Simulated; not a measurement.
## Electronic structure of Sc3Cu3C (slab) in real space

Input

```
crystal:
  lattice:
    - [3.2093868944, 0.0, 0.0]
    - [0.0, 4.538758473, 0.0]
    - [0.0, 0.0, 21.4956263367]
  atoms:
    - { symbol: Sc, position: [0.5, 0.0, 0.1860843661] }
    - { symbol: Cu, position: [0.0, 0.5, 0.1860843661] }
    - { symbol: Sc, position: [0.5, 0.5, 0.2858943011] }
    - { symbol: Cu, position: [0.0, 0.0, 0.2930883129] }
    - { symbol: Sc, position: [0.5, 0.0, 0.3952258103] }
    - { symbol: Cu, position: [0.0, 0.5, 0.3821727578] }
    - { symbol: C, position: [0.625, 0.125, 0.5166458592], spin: 2.0 }
basis:
  ecutwfc: 420
kpoints:
  mp_grid: { grid: [8, 6, 1] }
hamiltonian:
  xc: pbesol
scf:
  occupations: { method: gaussian, width: 0.1 }
output:
  forces: true
  eigenvalues: true
  populations: true
  write_density: true
  write_potential: true
  elf: true
  volumetric_format: npy
magnetization:
  spin_polarized: true
efield:
  axis: 3
  dipole_correction: true
  ramp_width: 0.04
```

Command:

```sh
dft run input.yaml --threads 1 --pin off --max-ram 3072MiB --backend cpu --events-out ev --progress --plain --runs-dir out
```

Not relaxed (largest force 1.8 eV/Å); spin-polarised.

All numbers below come from an electronic-structure code, DFT PBEsol, scalar-relativistic, plane waves, PAW.

The density is the valence pseudo-density of a PAW calculation; it isn't the true density close to the nuclei.

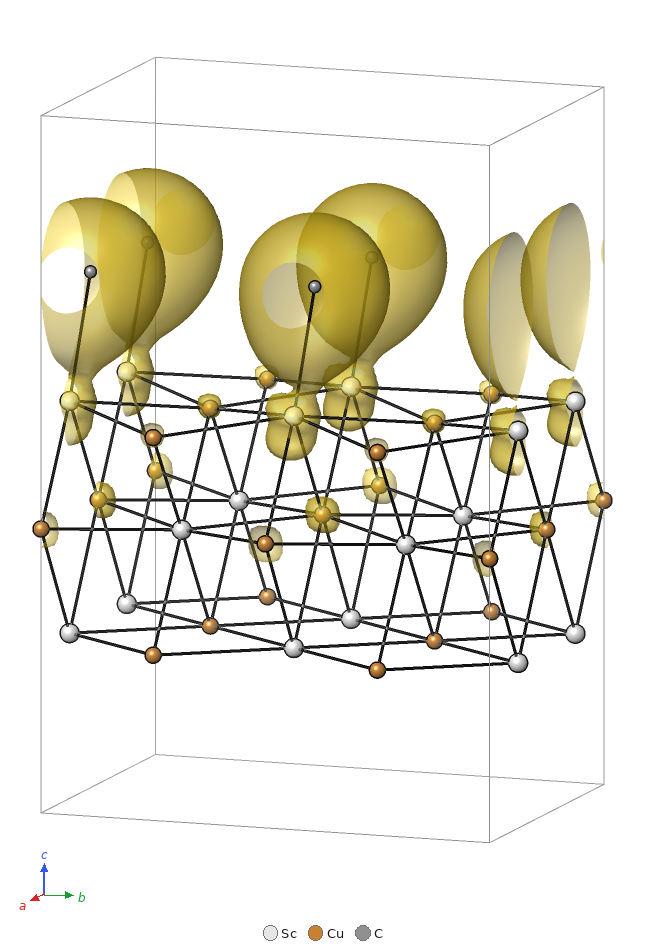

Figure 1. Isosurfaces of the spin density (up minus down) at +0.03 (yellow) and −0.03 e/Å³ (cyan), seen slightly off an axis. Sticks mark near contacts.

### Describe the spin distribution.

The spin density sits on C: +1.6 μB in one cell of 7 atoms, with smaller moments on Sc (up to +0.11 μB): a single local moment. The cell of the calculation (7 atoms) carries 2.4 μB of net spin moment. Only one sign reaches the isovalue.

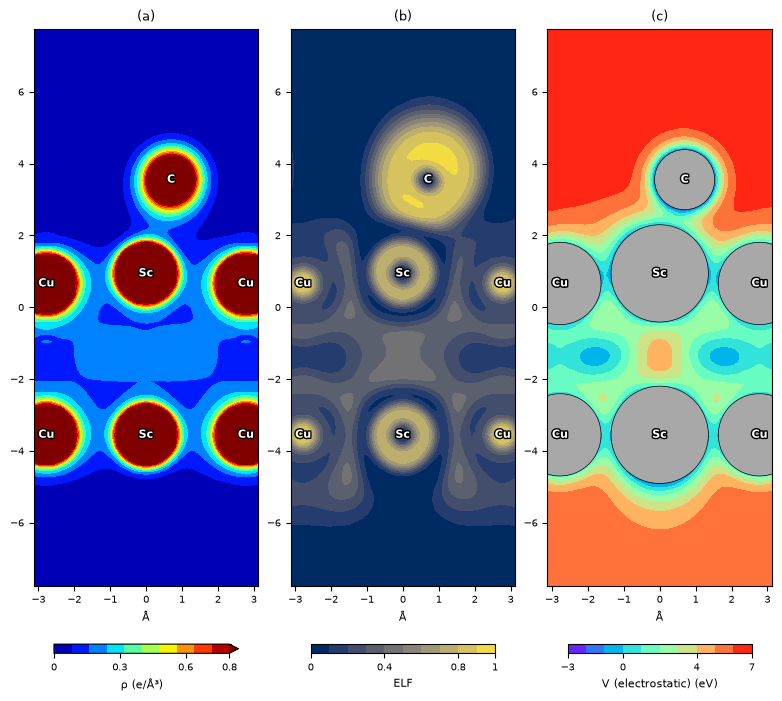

Figure 2. (a) valence pseudo-density; (b) ELF; (c) electrostatic potential (local pseudopotential plus Hartree) felt by an electron on the (11̄0) plane of the calculation cell, a cut from vacuum to vacuum. Grey discs cover the atomic cores in the potential map.

### Describe what can be read from this map.

- The section cuts through Sc, Cu and C sites.
- Sc–C (2.70 Å): ρ at the midpoint is about 0.18 e/Å³; the ELF peaks at about 0.90 in the valence shell of C, 0.7 Å from its nucleus, and is about 0.25 at the midpoint.
- Sc–Cu (2.78 Å): ρ is about 0.21 e/Å³ halfway; the ELF is about 0.30 at the midpoint (no shared electron pair shows on this line).
- The density dies away to nearly zero in the vacuum.
- The features right at Sc and Cu lie inside the PAW spheres, where the map follows smoothed inner orbitals and isn't to be read closely.

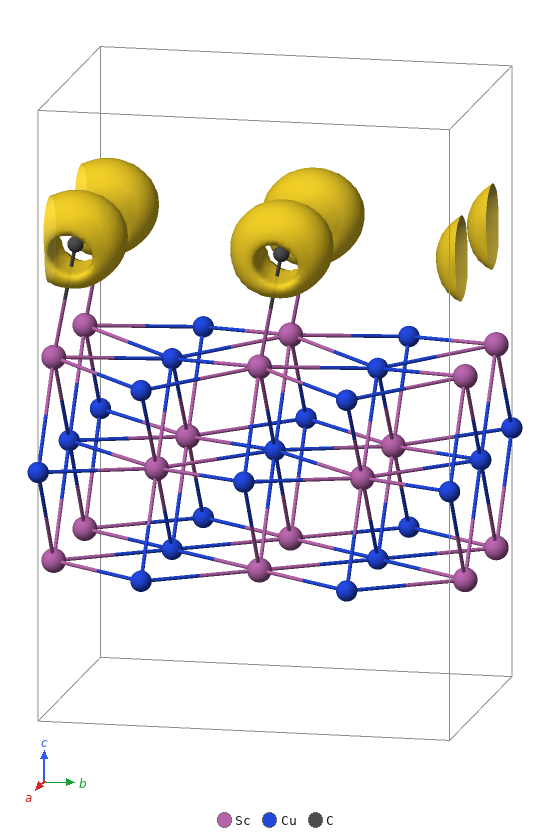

Figure 3. Isosurface of the electron localisation function at 0.85 (yellow), seen slightly off an axis. Only the valence region is drawn (cores and ρ < 0.01 e/Å³ removed). Sticks mark near contacts.

### Describe the localisation domains.

The surface consists of one region wrapped around C (its valence shell), counted in one cell of 7 atoms. Counts are for one cell; the picture repeats the cell along the surface. Profiles from the grid: Sc–Cu (2.62 Å): the ELF is about 0.20 at the midpoint; no shared electron pair shows on this line.

### Does the calculation make it a metal, or give it a gap?

It is gapless in this calculation (a metal or semimetal).

Timing: the PBEsol single point behind this (7 atoms in its input) took 6.1 min (wall time) on one thread of Intel Xeon at 2.5 GHz (Skylake/Cascade Lake), with a peak memory of 0.96 GiB. The host was shared, and the program was a development build.
